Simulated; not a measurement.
# Si (Silicon): a single-point run

Wanted: field gradients for Si (Silicon).

Computed with an electronic-structure code (DFT, PBE, plane-wave PAW, default files, scalar-relativistic, unless a step's input says otherwise).

**1. The structure to begin with**

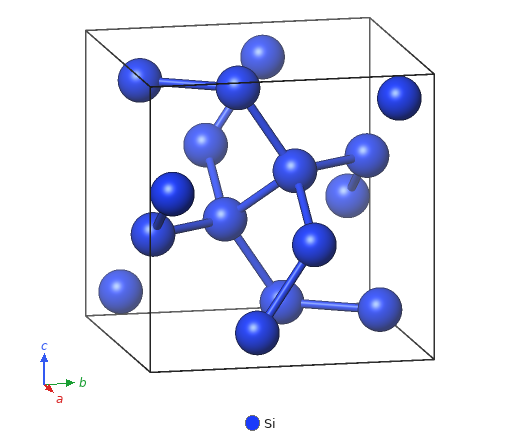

The starting structure, seen slightly off an axis (silicon blue). Atoms on the faces are drawn again on the opposite ones. The cell drawn here is the conventional one.

The input asks for a charge of +10 e on the cell.

Structure file:

```xyz
8
Lattice="-3.3180 3.3180 3.3180 3.3180 -3.3180 3.3180 3.3180 3.3180 -3.3180" Properties=species:S:1:pos:R:3 pbc="T T T"
Si    0.6656    0.6656    0.6656
Si   -0.6656    2.6524    0.6656
Si    0.6656   -0.6656    2.6524
Si    2.6524    0.6656   -0.6656
Si    2.6524    2.6524    2.6524
Si    0.6656    3.9836   -0.6656
Si   -0.6656    0.6656    3.9836
Si    3.9836   -0.6656    0.6656
```

**2. Running it**

File input.yaml:

```yaml
crystal:
  lattice:
    - [-3.318, 3.318, 3.318]
    - [3.318, -3.318, 3.318]
    - [3.318, 3.318, -3.318]
  atoms:
    - { symbol: Si, position: [0.2006, 0.2006, 0.2006] }
    - { symbol: Si, position: [0.5, 0.0, 0.2994] }
    - { symbol: Si, position: [0.2994, 0.5, 0.0] }
    - { symbol: Si, position: [0.0, 0.2994, 0.5] }
    - { symbol: Si, position: [0.7994, 0.7994, 0.7994] }
    - { symbol: Si, position: [0.5, 0.0, 0.7006] }
    - { symbol: Si, position: [0.7006, 0.5, 0.0] }
    - { symbol: Si, position: [0.0, 0.7006, 0.5] }
kpoints:
  mp_grid: { grid: [10, 10, 10] }
scf:
  occupations: { method: fermi_dirac, width: 0.05 }
  max_iter: 60
hamiltonian:
  xc: pbe
  pseudopotentials: { kind: paw }
output:
  forces: true
  stress: true
  populations: true
  efg: { contact_densities: true }
total_charge: 10
```

Launch:

```bash
dft run input.yaml --threads 1 --pin off --max-ram 3072MiB --backend cpu --events-out ev --progress --plain --runs-dir out
```

The program printed:

```text
Warning: RAYON_NUM_THREADS=1 ignored (pool sized by the plan → 1); use --threads N
Engine: dft, x86_64-unknown-linux-gnu
Pseudopotentials: kind: paw
Pseudopotential: Si, paw, valence charge 4, recommended cutoff 420 eV (normal), Si.paw
Functional definition: PBE
  parameter kappa = 0.804
  parameter beta = 0.06672455060314922
  exchange = pbe_x(kappa = kappa, mu = beta*pi^2/3)
  correlation = pbe_c(beta = beta)
Crystal: 8 atoms, lattice volume = 146.113 Å³
Basis set: ecut = 420 eV, 2899 PW (Γ), exchange–correlation on 80×80×80 points (8 copies of the dense FFT grid, shifted against one another)
Bands: 19, of which v1, the nominal top of the filled ones, is band 11 counted from 1 (10 counted from 0)
Symmetry: 24 space group operations
Space group: Ia-3 (ITA 206), of the structure as read, at distance tolerance 5.3e-5 Å
k-points: 61 of 1000
Non-local potential: Si, projectors of the file, l = 0: 2, l = 1: 2, l = 2: 2
PAW form: soft (Blöchl's): semilocal exchange-correlation on the pseudo side does not see the compensation charge
PAW one-centre angular grid: Si, 110 points (default); XC on 64 Gauss nodes
Initial density: superposition of atomic densities (neutral atoms scaled as one to the charged cell's electrons: chi_scale 0, normalization atom), corrected by the library's trained network
Initial wavefunctions: pseudopotential atomic-orbital guess
Functional: x = pbe(κ = 0.804, μ = 0.2195149727645171), c = pbe(β = 0.06672455060314922)
SCF iter   1: F=—  HF=-5144.508226 eV  |F-HF|=—  |Δ(HF+E_count)|=         —  Δρ=2.04e-2  dr2=1.16e0  ethr=1.77e-3  ⟨swp⟩=7.2  Hψ=7475  notcnv=0
preconditioner: auto → Kerker (q_TF=auto, 1.990 Å⁻¹)  [metal: Δε(μ)=0.009 eV  Ē_g=6.375 eV  σ=0.050 eV  W_gap=0.05  n_scr=18 (ndim 8)  ℏωp=14.4 eV  f_vac=0.000  D(μ)=5.25/eV (n_scr^D=42)]
SCF iter   2: F=—  HF=-5144.070839 eV  |F-HF|=—  |Δ(HF+E_count)|=   4.37e-1  Δρ=1.30e-2  dr2=4.82e-1  ethr=1.77e-3  ⟨swp⟩=2.0  Hψ=1867  notcnv=0  defer=24
SCF iter   3: F=—  HF=-5143.853281 eV  |F-HF|=—  |Δ(HF+E_count)|=   2.18e-1  Δρ=2.43e-3  dr2=1.27e-2  ethr=1.77e-3  ⟨swp⟩=3.6  Hψ=2272  notcnv=0  defer=24
SCF iter   4: F=—  HF=-5143.858079 eV  |F-HF|=—  |Δ(HF+E_count)|=   4.80e-3  Δρ=4.00e-4  dr2=2.12e-4  ethr=5.79e-5  ⟨swp⟩=3.0  Hψ=2284  notcnv=0  defer=28
SCF iter   5: F=—  HF=-5143.858465 eV  |F-HF|=—  |Δ(HF+E_count)|=   3.86e-4  Δρ=1.09e-4  dr2=1.44e-5  ethr=9.64e-7  ⟨swp⟩=2.0  Hψ=1805  notcnv=0  defer=28
SCF iter   6: F=—  HF=-5143.858519 eV  |F-HF|=—  |Δ(HF+E_count)|=   5.41e-5  Δρ=8.47e-6  dr2=7.40e-8  ethr=4.55e-10  ⟨swp⟩=8.1  Hψ=7152  notcnv=0
SCF iter   7: F=-5143.858520 eV  HF=-5143.858520 eV  |F-HF|=5.79e-9  |Δ(HF+E_count)|=   2.03e-7  Δρ=1.54e-6  dr2=2.31e-9  ethr=3.36e-10  ⟨swp⟩=2.3  Hψ=3933  notcnv=0
SCF 1 converged in 7 iterations: F = -5143.858520 eV  dr2 = 2.31e-9
SCF converged after 7 iterations
Free energy (F): -5143.858520 eV
Harris-Foulkes:  -5143.858520 eV  (|F-HF|=5.79e-9)
Internal energy: -5143.818294 eV  (E = F + TS)
E sigma→0 (E₀):  -5143.838407 eV
Entropy (-TS):   -0.040226 eV (-5.028 meV/atom)
Fermi energy:    5.182324 eV
--- Per-component energies (eV) ---
  E_band       = 23.850443
  E_kinetic    = 192.305217
  E_local      = -127.339021  (includes V_loc(G=0)·N_el)
  E_nonlocal   = 165.577471
  E_hartree    = 24.016289
  E_xc         = -342.785271
  E_vxc        = -245.668712  (∫ρ·V_xc dr)
  E_paw        = -4089.677227  (= ΣΔE_a)
  E_vpaw       = -9.057142  (= ΣTr[D̂ρ^β])
  E_aug_tail   = 0.000058  (compensation charges beyond the density's cutoff)
  E_ewald      = -965.915810
  E_smearing   = -0.040226  (= −TS)
  E_closure    = -0.000000  (closes the sum)
  E_deformation_potential = 137.778897  (in the stress; not in F)
  Σ components = -5143.858520   (vs F -5143.858520, Δ=0.00e0)
--- Forces (eV/Å), atoms counted from 1 ---
  atom   1  Si     1.11974049     1.11974049     1.11974049
  atom   2  Si    -1.11974049    -1.11974049     1.11974049
  atom   3  Si     1.11974049    -1.11974049    -1.11974049
  atom   4  Si    -1.11974049     1.11974049    -1.11974049
  atom   5  Si    -1.11974049    -1.11974049    -1.11974049
  atom   6  Si     1.11974049     1.11974049    -1.11974049
  atom   7  Si    -1.11974049     1.11974049     1.11974049
  atom   8  Si     1.11974049    -1.11974049     1.11974049
  max |Σ_I F_I| component: 6.66e-16 eV/Å
--- Stress (GPa, compression-positive) ---
       41.553844      -0.000000      -0.000000
       -0.000000      41.553844      -0.000000
       -0.000000      -0.000000      41.553844
  P = ⅓ Tr σ = 41.5538 GPa (415.538 kbar)
--- PAW observables at the nuclei: V_zz in 10²¹ V/m², potentials from the cell's mean, atoms counted from 1 ---
  atom   1  Si V_zz =    +2.894484   η = 0.0000   by run symmetry: allowed
            electrostatic potential = -1356.870248 V   contact ρ = 12816.077073 e/Å³
  atom   2  Si V_zz =    +2.894484   η = 0.0000   by run symmetry: allowed
            electrostatic potential = -1356.870248 V   contact ρ = 12816.077073 e/Å³
  atom   3  Si V_zz =    +2.894484   η = 0.0000   by run symmetry: allowed
            electrostatic potential = -1356.870248 V   contact ρ = 12816.077073 e/Å³
  atom   4  Si V_zz =    +2.894484   η = 0.0000   by run symmetry: allowed
            electrostatic potential = -1356.870248 V   contact ρ = 12816.077073 e/Å³
  atom   5  Si V_zz =    +2.894484   η = 0.0000   by run symmetry: allowed
            electrostatic potential = -1356.870248 V   contact ρ = 12816.077073 e/Å³
  atom   6  Si V_zz =    +2.894484   η = 0.0000   by run symmetry: allowed
            electrostatic potential = -1356.870248 V   contact ρ = 12816.077073 e/Å³
  atom   7  Si V_zz =    +2.894484   η = 0.0000   by run symmetry: allowed
            electrostatic potential = -1356.870248 V   contact ρ = 12816.077073 e/Å³
  atom   8  Si V_zz =    +2.894484   η = 0.0000   by run symmetry: allowed
            electrostatic potential = -1356.870248 V   contact ρ = 12816.077073 e/Å³
--- Band table (eV; the first three rows and the last of 61) ---
  k-point 0: bands = ["-4.5744", "-0.4431", "-0.2777", "-0.2777", "-0.2777", "1.6399", "1.6399", "1.6399", "3.3526", "3.3526", "4.5140", "4.5140", "4.5140", "6.5007", "6.5007", "7.0687", "10.0293", "10.0293", "10.0293"]
  k-point 1: bands = ["-4.5155", "-0.7315", "-0.4763", "-0.3964", "-0.0385", "1.5638", "1.7534", "1.8473", "3.2964", "3.4544", "4.6534", "4.6996", "4.7817", "6.2509", "6.3884", "6.9319", "10.0620", "10.3004", "10.3453"]
  k-point 2: bands = ["-4.3395", "-1.2498", "-0.7871", "-0.6413", "0.2286", "1.3807", "2.0006", "2.3395", "3.2429", "3.7629", "4.9737", "5.1442", "5.4329", "5.7187", "5.9621", "6.8593", "9.9945", "10.1578", "10.4876"]
  k-point 60: bands = ["-2.3925", "-2.3925", "-2.3925", "-0.5933", "-0.5933", "-0.5933", "2.3032", "4.4020", "4.4020", "4.4020", "5.5963", "5.5963", "5.5963", "7.8679", "7.8679", "7.8679", "8.1885", "10.9093", "11.1303"]
--- Löwdin populations: 8 sites ---
  site symbol       q [e]
     0     Si      2.7188
     1     Si      2.7188
     2     Si      2.7188
     3     Si      2.7188
     4     Si      2.7188
     5     Si      2.7188
     6     Si      2.7188
     7     Si      2.7188
  spilling = 0.011338 (of n_electrons = 22.000000)
```

Wall time 11 s (1 thread of Intel Xeon 6975P-C (Granite Rapids), shared host); peak memory 0.48 GiB.

**3. Checking the result**

The run converged and reported no error. It gives a pressure of 42 GPa, which is large; a structure far from rest gives such values too, whatever the setting.

Look at the input: total_charge is 10. The typed charge changes the electron count, so this is no longer the system that was meant.

Run again and compare: delete total_charge (the default then holds).

**4. A check with that setting changed**

Besides the cure, the input differs in kpoints.mp_grid, scf.occupations, scf.max_iter.

Edit input.yaml of step 2 so:

```diff
@@ -15,6 +15,5 @@
 kpoints:
-  mp_grid: { grid: [10, 10, 10] }
+  mp_grid: { grid: [9, 9, 9] }
 scf:
-  occupations: { method: fermi_dirac, width: 0.05 }
-  max_iter: 60
+  occupations: { method: fermi_dirac, width: 0.02 }
 hamiltonian:
@@ -27,2 +26 @@
   efg: { contact_densities: true }
-total_charge: 10
```

Launch:

```bash
dft run input.yaml --threads 1 --pin off --max-ram 3072MiB --backend cpu --events-out ev --progress --plain --runs-dir out
```

The main lines of its log:

```text
[...]
Basis set: ecut = 420 eV, 2899 PW (Γ), exchange–correlation on 80×80×80 points (8 copies of the dense FFT grid, shifted against one another)
[...]
k-points: 45 of 729
[...]
SCF iter   1: F=—  HF=-5085.203426 eV  |F-HF|=—  |Δ(HF+E_count)|=         —  Δρ=2.04e-3  dr2=8.79e-3  ethr=1.77e-3  ⟨swp⟩=7.3  Hψ=6414  notcnv=0  defer=4
preconditioner: auto → Kerker (q_TF=auto, 2.118 Å⁻¹)  [metal: Δε(μ)=0.033 eV  Ē_g=7.782 eV  σ=0.020 eV  W_gap=0.39  n_scr=18 (ndim 8)  ℏωp=17.4 eV  f_vac=0.000  D(μ)=0.40/eV (n_scr^D=0)]
SCF iter   2: F=—  HF=-5085.203602 eV  |F-HF|=—  |Δ(HF+E_count)|=   1.76e-4  Δρ=1.26e-3  dr2=3.54e-3  ethr=2.75e-5  ⟨swp⟩=2.1  Hψ=2019  notcnv=0  defer=84
[...]
SCF iter   5: F=—  HF=-5085.203126 eV  |F-HF|=—  |Δ(HF+E_count)|=   1.42e-6  Δρ=1.57e-5  dr2=7.08e-7  ethr=2.48e-8  ⟨swp⟩=2.0  Hψ=1647  notcnv=0  defer=84
SCF iter   6: F=-5085.203126 eV  HF=-5085.203126 eV  |F-HF|=9.67e-9  |Δ(HF+E_count)|=   1.12e-7  Δρ=3.01e-6  dr2=2.12e-8  ethr=3.13e-10  ⟨swp⟩=9.6  Hψ=4755  notcnv=0
[...]
SCF converged after 6 iterations
Free energy (F): -5085.203126 eV
[...]
E sigma→0 (E₀):  -5085.202851 eV
[...]
Fermi energy:    7.602404 eV
[...]
  P = ⅓ Tr σ = 1.5738 GPa (15.738 kbar)
[...]
```

Wall time 7.1 s (1 thread of Intel Xeon 6975P-C (Granite Rapids), shared host); peak memory 0.47 GiB.

The printed gradients, by site:

| site | atoms | first shell | V_zz (10²¹ V/m²) | η | C_Q (MHz) |
| --- | --- | --- | --- | --- | --- |
| Si | 1, 2, 3, 4, … | 4 Si at 2.31–2.39 Å | -1.47 | 0.00 | – |

C_Q = eQV_zz/h, which is 24.18 MHz for Q = 1 b and V_zz = 10²¹ V/m²; η = (V_xx − V_yy)/V_zz. Q values from Pyykkö, Mol. Phys. 116, 1328 (2018). A dash under C_Q marks elements without a common quadrupolar isotope.

| run | ending | energy change | pressure (GPa) | gap (eV) | force (eV/Å) | cycles | time |
| --- | --- | --- | --- | --- | --- | --- | --- |
| first try | converged | not comparable | 41.6 | 0.00 | 1.94 | 7 | 11 s |
| second try | converged | - | 1.6 | 0.03 | 0.27 | 6 | 7.1 s |

**5. What came out**

```
                           quantity                    value
                          first try  converged, 7 SCF cycles
                 fault in the input             wrong charge
                         second try  converged, 6 SCF cycles
energy (zero set by the potentials)            -5085.2031 eV
                           pressure                 1.57 GPa
                    gap on the mesh                  0.03 eV
                      largest force               0.266 eV/Å
               largest V_zz in size   1.47 × 10²¹ V/m² at Si
```

What this shows: Both runs converge, but their results differ; on mending, the pressure goes from 41.6 to 1.6 GPa, the mesh shows a spacing of 0.03 eV at the Fermi level, which on a coarse mesh need not be a gap, the largest force goes from 1.94 to 0.27 eV/Å. Only the second answers the question as it was meant. The largest force in the second run is 0.266 eV/Å, so the atoms are not at their relaxed places.
